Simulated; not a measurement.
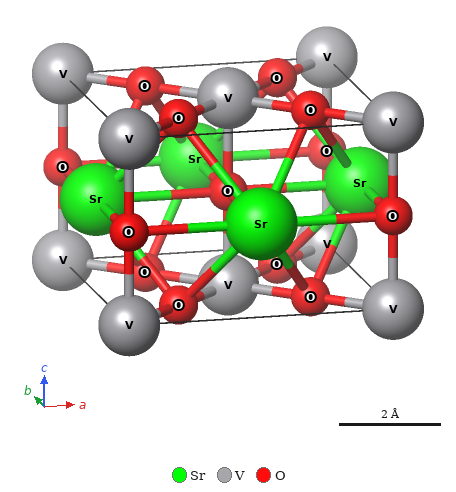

The structure (ball-and-stick view of the cell of the calculation, seen slightly off an axis).

# Single-point calculation of SrVO3 (part 1 of 3)

- system: SrVO3 (Pm-3m, 10 atoms in the cell)
- method: DFT PBE+U, scalar-relativistic, plane waves, PAW, Ueff = 3.25 eV on V d, spin-polarised

The structure derives from an entry of the Crystallography Open Database. Figures and captions count atoms from 1; the log counts them from 0 in places.

### The program's output
```
Sr: projections on atomic orbitals take those of the free atom [Ar 3d10] 4s2 4p6 5s2, of charge +0.00 (hamiltonian.pseudopotentials.projection_atoms); the dataset's partial waves leave at most 2.8e-6 of an orbital's norm unspanned inside its sphere
V: projections on atomic orbitals take those of the free atom [Ne] 3s2 3p6 3d3 4s2, of charge +0.00 (hamiltonian.pseudopotentials.projection_atoms); the dataset's partial waves leave at most 5.8e-7 of an orbital's norm unspanned inside its sphere
O: projections on atomic orbitals take those of the free atom [He] 2s2 2p4, of charge +0.00 (hamiltonian.pseudopotentials.projection_atoms); the dataset's partial waves leave at most 1.9e-8 of an orbital's norm unspanned inside its sphere
Engine: dft, x86_64-unknown-linux-gnu
Pseudopotentials: kind: paw
Pseudopotential: Sr, paw, valence charge 10, recommended cutoff 420 eV (normal), Sr.paw
Pseudopotential: V, paw, valence charge 13, recommended cutoff 420 eV (normal), V.paw
Pseudopotential: O, paw, valence charge 6, recommended cutoff 420 eV (normal), O.paw
Functional definition: PBE
  parameter kappa = 0.804
  parameter beta = 0.06672455060314922
  exchange = pbe_x(kappa = kappa, mu = beta*pi^2/3)
  correlation = pbe_c(beta = beta)
Crystal: 10 atoms, lattice volume = 113.326 Å³
Basis set: ecut = 420 eV, 2233 PW (Γ), exchange–correlation on 80×80×54 points (8 copies of the dense FFT grid, shifted against one another)
Bands: 52, of which v1, the nominal top of the filled ones, is band 41 counted from 1 (40 counted from 0)
Symmetry: 32 space group operations
Space group: Pm-3m (ITA 221), of the structure as read, at distance tolerance 4.8e-5 Å
Magnetic group: BNS 221.92 (UNI 1594), of the structure as read, at distance tolerance 4.8e-5 Å
k-points: 9 of 36
Non-local potential: Sr, projectors of the file, l = 0: 3, l = 1: 2, l = 2: 2
Non-local potential: V, projectors of the file, l = 0: 3, l = 1: 2, l = 2: 3, l = 3: 1
Non-local potential: O, projectors of the file, l = 0: 2, l = 1: 2, l = 2: 1
PAW form: soft (Blöchl's): semilocal exchange-correlation on the pseudo side does not see the compensation charge
PAW one-centre angular grid: Sr, 110 points (default); XC on 64 Gauss nodes
PAW one-centre angular grid: V, 590 points (default); XC on 64 Gauss nodes
PAW one-centre angular grid: O, 110 points (default); XC on 64 Gauss nodes
Initial density: superposition of atomic densities (chi_scale 0.1, normalization cell, long waves kept (reshape's long-wave potential 0.00 eV rms))
Starting moments: Σ|m| = 2 μB on 2 of 10 sites
Initial wavefunctions: pseudopotential atomic-orbital guess
Functional: x = pbe(κ = 0.804, μ = 0.2195149727645171), c = pbe(β = 0.06672455060314922)
SCF iter   1: F=—  HF=-16323.778902 eV  |F-HF|=—  |Δ(HF+E_count)|=         —  Δρ=2.78e-2 (↑2.69e-2 ↓2.78e-2)  dr2=3.31e0  dr2_m=8.40e-2  M=1.900 μB ∫|m|=2.295 μB  β_m=1.00  ethr=3.10e-3  ⟨swp⟩=9.7  Hψ=4252  notcnv=0  defer=4
preconditioner: auto → Resta (q_TF=auto, 2.585 Å⁻¹)  ε∞=5.6  [insulator: Δε(μ)=0.093 eV  Ē_g=12.740 eV  σ=0.050 eV  W_gap=0.52  n_scr=30 (ndim 8)  ℏωp=27.5 eV  f_vac=0.000  D(μ)=3.49/eV (n_scr^D=30)  ε∞_Penn≈5.6]
spin=Collinear: Resta preconditioning applied to the charge; magnetization (m = ρ↑ − ρ↓) channel mixes plain (no charge-response kernel on spin).
SCF iter   2: F=—  HF=-16323.664339 eV  |F-HF|=—  |Δ(HF+E_count)|=   1.15e-1  Δρ=1.84e-2 (↑1.77e-2 ↓1.84e-2)  dr2=1.36e0  dr2_m=2.10e-2  M=2.000 μB ∫|m|=2.581 μB  β_m=1.00  ethr=3.10e-3  ⟨swp⟩=2.0  Hψ=1221  notcnv=0  defer=71
SCF iter   3: F=—  HF=-16323.574688 eV  |F-HF|=—  |Δ(HF+E_count)|=   8.97e-2  Δρ=8.85e-3 (↑8.85e-3 ↓8.07e-3)  dr2=2.88e-1  dr2_m=4.35e-3  M=2.000 μB ∫|m|=2.724 μB  β_m=1.00  ethr=1.65e-3  ⟨swp⟩=2.2  Hψ=1545  notcnv=0  defer=75
SCF iter   4: F=—  HF=-16323.629694 eV  |F-HF|=—  |Δ(HF+E_count)|=   5.50e-2  Δρ=4.10e-3 (↑3.79e-3 ↓4.10e-3)  dr2=4.24e-2  dr2_m=9.42e-4  M=2.000 μB ∫|m|=2.798 μB  β_m=1.00  ethr=3.51e-4  ⟨swp⟩=2.2  Hψ=1654  notcnv=0  defer=74
SCF iter   5: F=—  HF=-16323.684515 eV  |F-HF|=—  |Δ(HF+E_count)|=   5.48e-2  Δρ=2.02e-3 (↑2.02e-3 ↓1.58e-3)  dr2=9.12e-3  dr2_m=4.03e-4  M=2.000 μB ∫|m|=2.849 μB  β_m=0.30  ethr=5.17e-5  ⟨swp⟩=2.0  Hψ=1557  notcnv=0  defer=74
Mixer restart at iter 5: flushing history
spin-set hold released at iteration 5 (site moments contracting): the magnetisation degrees of freedom join the quasi-Newton model from the next iteration; the mixer history was flushed
SCF iter   6: F=—  HF=-16323.711457 eV  |F-HF|=—  |Δ(HF+E_count)|=   2.69e-2  Δρ=1.55e-3 (↑1.55e-3 ↓1.27e-3)  dr2=4.33e-3  dr2_m=5.97e-4  M=2.000 μB ∫|m|=2.875 μB  β_m=0.65  ethr=1.11e-5  ⟨swp⟩=1.6  Hψ=937  notcnv=0  defer=72
SCF iter   7: F=—  HF=-16323.746825 eV  |F-HF|=—  |Δ(HF+E_count)|=   3.54e-2  Δρ=1.82e-3 (↑1.82e-3 ↓4.35e-4)  dr2=5.08e-3  dr2_m=7.51e-4  M=2.000 μB ∫|m|=2.974 μB  β_m=0.60  ethr=5.28e-6  ⟨swp⟩=2.1  Hψ=1563  notcnv=0  defer=74
SCF iter   8: F=—  HF=-16323.746595 eV  |F-HF|=—  |Δ(HF+E_count)|=   2.30e-4  Δρ=6.50e-4 (↑4.20e-4 ↓6.50e-4)  dr2=3.17e-4  dr2_m=2.10e-4  M=2.000 μB ∫|m|=2.981 μB  β_m=0.74  ethr=5.28e-6  ⟨swp⟩=2.0  Hψ=1456  notcnv=0  defer=76
SCF iter   9: F=—  HF=-16323.746826 eV  |F-HF|=—  |Δ(HF+E_count)|=   2.31e-4  Δρ=2.33e-4 (↑1.63e-4 ↓2.33e-4)  dr2=5.45e-5  dr2_m=2.69e-5  M=2.000 μB ∫|m|=2.994 μB  β_m=0.75  ethr=3.87e-7  ⟨swp⟩=2.0  Hψ=1574  notcnv=0  defer=76
SCF iter  10: F=—  HF=-16323.746844 eV  |F-HF|=—  |Δ(HF+E_count)|=   1.75e-5  Δρ=7.87e-5 (↑6.93e-5 ↓7.87e-5)  dr2=1.45e-5  dr2_m=1.93e-6  M=2.000 μB ∫|m|=3.000 μB  β_m=0.70  ethr=6.64e-8  ⟨swp⟩=2.0  Hψ=1448  notcnv=0  defer=76
SCF iter  11: F=—  HF=-16323.746843 eV  |F-HF|=—  |Δ(HF+E_count)|=   8.64e-7  Δρ=3.35e-5 (↑3.35e-5 ↓1.48e-5)  dr2=9.22e-7  dr2_m=3.72e-7  M=2.000 μB ∫|m|=3.002 μB  β_m=0.79  ethr=1.76e-8  ⟨swp⟩=2.1  Hψ=1394  notcnv=0  defer=75
SCF iter  12: F=—  HF=-16323.746843 eV  |F-HF|=—  |Δ(HF+E_count)|=   4.77e-7  Δρ=1.39e-5 (↑1.39e-5 ↓5.81e-6)  dr2=2.20e-7  dr2_m=6.57e-8  M=2.000 μB ∫|m|=3.002 μB  β_m=0.89  ethr=1.12e-9  ⟨swp⟩=2.0  Hψ=1320  notcnv=0  defer=75
SCF iter  13: F=-16323.746843 eV  HF=-16323.746843 eV  |F-HF|=3.43e-9  |Δ(HF+E_count)|=   4.65e-8  Δρ=2.13e-6 (↑2.13e-6 ↓1.08e-6)  dr2=6.26e-9  dr2_m=1.42e-9  M=2.000 μB ∫|m|=3.002 μB  ethr=1.22e-10  ⟨swp⟩=12.4  Hψ=4226  notcnv=0
SCF 1 converged in 13 iterations: F = -16323.746843 eV  dr2 = 6.26e-9
  greatest PAW one-centre occupation: 1.000 electrons in one spin orbital (limit 2), on the V atom at site 6 (counted from 0), in its partial waves of l = 0
Symmetry: 8 space group operations
k-points: 14 of 36
Initial density: read from a saved state, or passed on in memory by an earlier SCF of this step, an earlier step, the calling program or the single point that the run made first
Starting moments: Σ|m| = 2 μB on 2 of 10 sites; this step starts from the density that it was given
SCF iter   1: F=—  HF=-16323.343298 eV  |F-HF|=—  |Δ(HF+E_count)|=         —  Δρ=4.08e-2 (↑4.08e-2 ↓3.13e-6)  dr2=9.52e-1  dr2_m=4.32e-1  M=2.000 μB ∫|m|=2.284 μB  ethr=1.22e-6  ⟨swp⟩=1.0  Hψ=11403  notcnv=0
preconditioner: auto → Resta (q_TF=auto, 2.585 Å⁻¹)  ε∞=5.8  [insulator: Δε(μ)=0.206 eV  Ē_g=12.474 eV  σ=0.050 eV  W_gap=0.51  n_scr=30 (ndim 8)  ℏωp=27.5 eV  f_vac=0.000  D(μ)=0.77/eV (n_scr^D=0)  ε∞_Penn≈5.8]
spin=Collinear: Resta preconditioning applied to the charge; magnetization (m = ρ↑ − ρ↓) channel mixes plain (no charge-response kernel on spin).
SCF iter   2: F=—  HF=-16323.859734 eV  |F-HF|=—  |Δ(HF+E_count)|=         —  Δρ=3.86e-3 (↑3.86e-3 ↓3.82e-3)  dr2=6.56e-2  dr2_m=6.46e-4  M=2.000 μB ∫|m|=2.348 μB  ethr=1.22e-6  ⟨swp⟩=1.1  Hψ=7308  notcnv=0
preconditioner: auto → Kerker (q_TF=auto, 2.585 Å⁻¹)  [metal: Δε(μ)=0.013 eV  Ē_g=12.335 eV  σ=0.050 eV  W_gap=0.14  n_scr=30 (ndim 8)  ℏωp=27.5 eV  f_vac=0.000  D(μ)=2.46/eV (n_scr^D=10)]
spin=Collinear: Kerker preconditioning applied to the charge; magnetization (m = ρ↑ − ρ↓) channel mixes plain (no charge-response kernel on spin).
SCF iter   3: F=—  HF=-16323.846278 eV  |F-HF|=—  |Δ(HF+E_count)|=   1.35e-2  Δρ=5.47e-4 (↑5.47e-4 ↓3.38e-4)  dr2=2.90e-4  dr2_m=4.67e-5  M=2.000 μB ∫|m|=2.349 μB  ethr=1.22e-6  ⟨swp⟩=1.0  Hψ=4420  notcnv=0
SCF iter   4: F=—  HF=-16323.847307 eV  |F-HF|=—  |Δ(HF+E_count)|=   1.03e-3  Δρ=8.95e-5 (↑6.67e-5 ↓8.95e-5)  dr2=1.26e-5  dr2_m=2.11e-6  M=2.000 μB ∫|m|=2.391 μB  ethr=3.54e-7  ⟨swp⟩=1.0  Hψ=4194  notcnv=0
SCF iter   5: F=—  HF=-16323.847326 eV  |F-HF|=—  |Δ(HF+E_count)|=   1.93e-5  Δρ=2.03e-5 (↑1.68e-5 ↓2.03e-5)  dr2=3.48e-7  dr2_m=2.16e-7  M=2.000 μB ∫|m|=2.397 μB  ethr=1.53e-8  ⟨swp⟩=1.0  Hψ=4264  notcnv=0
SCF iter   6: F=—  HF=-16323.847376 eV  |F-HF|=—  |Δ(HF+E_count)|=   5.06e-5  Δρ=4.34e-5 (↑2.84e-5 ↓4.34e-5)  dr2=2.01e-6  dr2_m=5.37e-7  M=2.000 μB ∫|m|=2.419 μB  ethr=4.24e-10  ⟨swp⟩=1.0  Hψ=5539  notcnv=0
SCF iter   7: F=—  HF=-16323.847378 eV  |F-HF|=—  |Δ(HF+E_count)|=   1.63e-6  Δρ=1.10e-5 (↑1.10e-5 ↓7.62e-6)  dr2=2.28e-7  dr2_m=1.75e-8  M=2.000 μB ∫|m|=2.422 μB  ethr=4.24e-10  ⟨swp⟩=1.0  Hψ=4202  notcnv=0
SCF iter   8: F=-16323.847378 eV  HF=-16323.847378 eV  |F-HF|=1.41e-8  |Δ(HF+E_count)|=   5.23e-9  Δρ=3.69e-6 (↑3.69e-6 ↓2.45e-6)  dr2=2.58e-8  dr2_m=2.78e-9  M=2.000 μB ∫|m|=2.422 μB  ethr=1.22e-10  ⟨swp⟩=1.0  Hψ=3627  notcnv=0
SCF iter   9: F=-16323.847378 eV  HF=-16323.847378 eV  |F-HF|=1.42e-8  |Δ(HF+E_count)|=  4.55e-11  Δρ=3.69e-6 (↑3.69e-6 ↓2.46e-6)  dr2=2.59e-8  dr2_m=2.78e-9  M=2.000 μB ∫|m|=2.422 μB  ethr=3.15e-11  ⟨swp⟩=1.0  Hψ=4177  notcnv=0
SCF 2 converged in 9 iterations: F = -16323.847378 eV  dr2 = 2.59e-8
Symmetry: 16 space group operations
k-points: 12 of 36
SCF iter   1: F=—  HF=-16323.304996 eV  |F-HF|=—  |Δ(HF+E_count)|=         —  Δρ=3.96e-2 (↑3.96e-2 ↓3.16e-6)  dr2=9.24e-1  dr2_m=4.08e-1  M=2.000 μB ∫|m|=2.317 μB  ethr=1.22e-6  ⟨swp⟩=1.0  Hψ=9697  notcnv=0
preconditioner: auto → Resta (q_TF=auto, 2.585 Å⁻¹)  ε∞=5.9  [insulator: Δε(μ)=0.052 eV  Ē_g=12.471 eV  σ=0.050 eV  W_gap=0.51  n_scr=30 (ndim 8)  ℏωp=27.5 eV  f_vac=0.000  D(μ)=1.51/eV (n_scr^D=4)  ε∞_Penn≈5.9]
spin=Collinear: Resta preconditioning applied to the charge; magnetization (m = ρ↑ − ρ↓) channel mixes plain (no charge-response kernel on spin).
SCF iter   2: F=—  HF=-16323.887086 eV  |F-HF|=—  |Δ(HF+E_count)|=         —  Δρ=9.14e-3 (↑9.14e-3 ↓7.84e-3)  dr2=3.64e-1  dr2_m=1.61e-3  M=2.000 μB ∫|m|=2.384 μB  ethr=1.22e-6  ⟨swp⟩=1.0  Hψ=6144  notcnv=0
SCF iter   3: F=—  HF=-16323.820615 eV  |F-HF|=—  |Δ(HF+E_count)|=   6.65e-2  Δρ=8.11e-4 (↑7.29e-4 ↓8.11e-4)  dr2=1.14e-3  dr2_m=1.15e-4  M=2.000 μB ∫|m|=2.417 μB  ethr=1.22e-6  ⟨swp⟩=1.0  Hψ=4294  notcnv=0
SCF iter   4: F=—  HF=-16323.820379 eV  |F-HF|=—  |Δ(HF+E_count)|=   2.36e-4  Δρ=8.26e-5 (↑7.32e-5 ↓8.26e-5)  dr2=1.57e-5  dr2_m=2.07e-6  M=2.000 μB ∫|m|=2.411 μB  ethr=1.22e-6  ⟨swp⟩=1.0  Hψ=3344  notcnv=0
SCF iter   5: F=—  HF=-16323.820379 eV  |F-HF|=—  |Δ(HF+E_count)|=   2.74e-7  Δρ=1.47e-5 (↑1.47e-5 ↓9.22e-6)  dr2=2.89e-7  dr2_m=4.78e-8  M=2.000 μB ∫|m|=2.408 μB  ethr=1.91e-8  ⟨swp⟩=1.0  Hψ=3152  notcnv=0
SCF iter   6: F=-16323.820379 eV  HF=-16323.820379 eV  |F-HF|=2.19e-8  |Δ(HF+E_count)|=   1.83e-8  Δρ=3.26e-6 (↑2.59e-6 ↓3.26e-6)  dr2=2.50e-8  dr2_m=1.63e-9  M=2.000 μB ∫|m|=2.408 μB  ethr=1.22e-10  ⟨swp⟩=1.2  Hψ=3235  notcnv=0
SCF iter   7: F=-16323.820379 eV  HF=-16323.820379 eV  |F-HF|=2.19e-8  |Δ(HF+E_count)|=  9.09e-11  Δρ=3.26e-6 (↑2.59e-6 ↓3.26e-6)  dr2=2.51e-8  dr2_m=1.64e-9  M=2.000 μB ∫|m|=2.408 μB  ethr=3.05e-11  ⟨swp⟩=1.1  Hψ=3739  notcnv=0
SCF 3 converged in 7 iterations: F = -16323.820379 eV  dr2 = 2.51e-8
iter 1 solved again at ethr=7.93e-7 eV; its pass at ethr=3.10e-3 eV (dr2=6.51e-4 eV) is discarded
SCF iter   1: F=—  HF=-16323.847373 eV  |F-HF|=—  |Δ(HF+E_count)|=         —  Δρ=4.10e-6 (↑4.10e-6 ↓2.29e-6)  dr2=2.84e-8  dr2_m=2.86e-9  M=2.000 μB ∫|m|=2.422 μB  β_m=0.30  ethr=7.93e-7  ⟨swp⟩=3.8  Hψ=10429  notcnv=0
eigensolver tolerance schedule: the retry pair's looser diagonalisation over-reported the residual by 22899.51 of it (diagonalisation noise at an unbounded share of the residual, at the tolerance the schedule requests for it); recorded, not acted on — ethr = c·dr2/N_el stays at c = 1.0e-1
preconditioner: auto → Kerker (q_TF=auto, 2.585 Å⁻¹)  [metal: Δε(μ)=0.050 eV  Ē_g=12.253 eV  σ=0.050 eV  W_gap=0.49  n_scr=30 (ndim 8)  ℏωp=27.5 eV  f_vac=0.000  D(μ)=1.97/eV (n_scr^D=10)]
spin=Collinear: Kerker preconditioning applied to the charge; magnetization (m = ρ↑ − ρ↓) channel mixes plain (no charge-response kernel on spin).
SCF iter   2: F=—  HF=-16323.847378 eV  |F-HF|=—  |Δ(HF+E_count)|=   5.48e-6  Δρ=3.14e-6 (↑3.14e-6 ↓1.73e-6)  dr2=9.71e-9  dr2_m=2.68e-9  M=2.000 μB ∫|m|=2.422 μB  β_m=0.41  ethr=3.46e-11  ⟨swp⟩=10.3  Hψ=7389  notcnv=0
SCF iter   3: F=-16323.847378 eV  HF=-16323.847378 eV  |F-HF|=5.80e-9  |Δ(HF+E_count)|=   4.77e-9  Δρ=2.79e-6 (↑2.79e-6 ↓8.89e-7)  dr2=4.16e-9  dr2_m=2.34e-9  M=2.000 μB ∫|m|=2.422 μB  ethr=1.18e-11  ⟨swp⟩=1.8  Hψ=3961  notcnv=0
SCF 4 converged in 3 iterations: F = -16323.847378 eV  dr2 = 4.16e-9
Symmetry: 4 space group operations
Initial wavefunctions: those read from a saved state, or passed on in memory by an earlier step or the calling program
iter 1 solved again at ethr=5.12e-12 eV; its pass at ethr=1.22e-6 eV (dr2=4.19e-9 eV) is discarded
SCF iter   1: F=—  HF=-16323.847378 eV  |F-HF|=—  |Δ(HF+E_count)|=         —  Δρ=2.79e-6 (↑2.79e-6 ↓8.92e-7)  dr2=4.19e-9  dr2_m=2.34e-9  M=2.000 μB ∫|m|=2.422 μB  ethr=5.12e-12  ⟨swp⟩=1.0  Hψ=6418  notcnv=0
spin=Collinear: Kerker preconditioning applied to the charge; magnetization (m = ρ↑ − ρ↓) channel mixes plain (no charge-response kernel on spin).
SCF iter   2: F=—  HF=-16323.937695 eV  |F-HF|=—  |Δ(HF+E_count)|=   9.03e-2  Δρ=1.70e-3 (↑1.21e-3 ↓1.70e-3)  dr2=4.71e-3  dr2_m=7.94e-4  M=2.000 μB ∫|m|=2.467 μB  ethr=1.22e-6  ⟨swp⟩=1.0  Hψ=7176  notcnv=0
preconditioner: auto → Resta (q_TF=auto, 2.585 Å⁻¹)  ε∞=6.0  [insulator: Δε(μ)=0.099 eV  Ē_g=12.249 eV  σ=0.050 eV  W_gap=0.65  n_scr=30 (ndim 8)  ℏωp=27.5 eV  f_vac=0.000  D(μ)=1.98/eV (n_scr^D=10)  ε∞_Penn≈6.0]
spin=Collinear: Resta preconditioning applied to the charge; magnetization (m = ρ↑ − ρ↓) channel mixes plain (no charge-response kernel on spin).
SCF iter   3: F=—  HF=-16323.962530 eV  |F-HF|=—  |Δ(HF+E_count)|=   2.48e-2  Δρ=5.85e-4 (↑5.70e-4 ↓5.85e-4)  dr2=6.36e-4  dr2_m=1.22e-4  M=2.000 μB ∫|m|=2.374 μB  ethr=1.22e-6  ⟨swp⟩=1.0  Hψ=4762  notcnv=0
SCF iter   4: F=—  HF=-16323.967361 eV  |F-HF|=—  |Δ(HF+E_count)|=   4.83e-3  Δρ=1.95e-4 (↑1.95e-4 ↓1.90e-4)  dr2=8.87e-5  dr2_m=6.91e-6  M=2.000 μB ∫|m|=2.362 μB  ethr=1.16e-6  ⟨swp⟩=1.0  Hψ=4417  notcnv=0
SCF iter   5: F=—  HF=-16323.967350 eV  |F-HF|=—  |Δ(HF+E_count)|=   1.11e-5  Δρ=6.42e-5 (↑6.42e-5 ↓4.55e-5)  dr2=6.15e-6  dr2_m=8.50e-7  M=2.000 μB ∫|m|=2.361 μB  ethr=1.40e-7  ⟨swp⟩=1.0  Hψ=4179  notcnv=0
SCF iter   6: F=—  HF=-16323.967398 eV  |F-HF|=—  |Δ(HF+E_count)|=   4.78e-5  Δρ=3.72e-5 (↑3.21e-5 ↓3.72e-5)  dr2=4.75e-6  dr2_m=1.83e-7  M=2.000 μB ∫|m|=2.361 μB  ethr=1.26e-8  ⟨swp⟩=1.0  Hψ=4201  notcnv=0
SCF iter   7: F=—  HF=-16323.967406 eV  |F-HF|=—  |Δ(HF+E_count)|=   8.42e-6  Δρ=6.35e-6 (↑6.35e-6 ↓6.19e-6)  dr2=1.06e-7  dr2_m=1.00e-8  M=2.000 μB ∫|m|=2.361 μB  ethr=6.49e-9  ⟨swp⟩=1.0  Hψ=4118  notcnv=0
SCF iter   8: F=-16323.967406 eV  HF=-16323.967406 eV  |F-HF|=1.11e-8  |Δ(HF+E_count)|=   5.04e-8  Δρ=1.83e-6 (↑1.83e-6 ↓1.53e-6)  dr2=1.28e-8  dr2_m=2.03e-10  M=2.000 μB ∫|m|=2.361 μB  ethr=1.22e-10  ⟨swp⟩=1.0  Hψ=4137  notcnv=0
SCF iter   9: F=-16323.967406 eV  HF=-16323.967406 eV  |F-HF|=1.12e-8  |Δ(HF+E_count)|=  5.46e-12  Δρ=1.83e-6 (↑1.83e-6 ↓1.53e-6)  dr2=1.28e-8  dr2_m=2.03e-10  M=2.000 μB ∫|m|=2.361 μB  ethr=1.56e-11  ⟨swp⟩=1.1  Hψ=4231  notcnv=0
SCF 5 converged in 9 iterations: F = -16323.967406 eV  dr2 = 1.28e-8
iter 1 solved again at ethr=1.56e-11 eV; its pass at ethr=3.10e-3 eV (dr2=1.28e-8 eV) is discarded
SCF iter   1: F=—  HF=-16323.967406 eV  |F-HF|=—  |Δ(HF+E_count)|=         —  Δρ=1.82e-6 (↑1.82e-6 ↓1.53e-6)  dr2=1.28e-8  dr2_m=2.01e-10  M=2.000 μB ∫|m|=2.361 μB  β_m=0.30  ethr=1.56e-11  ⟨swp⟩=2.5  Hψ=5055  notcnv=0
preconditioner: auto → Resta (q_TF=auto, 2.585 Å⁻¹)  ε∞=6.0  [insulator: Δε(μ)=0.142 eV  Ē_g=12.248 eV  σ=0.050 eV  W_gap=0.96  n_scr=30 (ndim 8)  ℏωp=27.5 eV  f_vac=0.000  D(μ)=0.15/eV (n_scr^D=0)  ε∞_Penn≈6.0]
spin=Collinear: Resta preconditioning applied to the charge; magnetization (m = ρ↑ − ρ↓) channel mixes plain (no charge-response kernel on spin).
SCF iter   2: F=-16323.967406 eV  HF=-16323.967406 eV  |F-HF|=2.64e-9  |Δ(HF+E_count)|=   2.38e-9  Δρ=9.28e-7 (↑9.28e-7 ↓7.87e-7)  dr2=3.19e-9  dr2_m=9.43e-11  M=2.000 μB ∫|m|=2.361 μB  ethr=1.56e-11  ⟨swp⟩=8.1  Hψ=4343  notcnv=0
SCF 6 converged in 2 iterations: F = -16323.967406 eV  dr2 = 3.19e-9
Symmetry: 2 space group operations
k-points: 19 of 36
iter 1 solved again at ethr=3.89e-12 eV; its pass at ethr=1.22e-6 eV (dr2=3.19e-9 eV) is discarded
```

Timing: a run of the PBE+U single point behind this (10 atoms in its input) took 81 s on 4 threads of Intel Xeon 6975P-C (Granite Rapids), with a peak memory of 1 GiB. The command was `dft run input.yaml --threads 4 --pin off --max-ram 10240MiB --backend cpu --events-out ev --progress --plain --runs-dir out`. The host was shared, and the program was a development build.
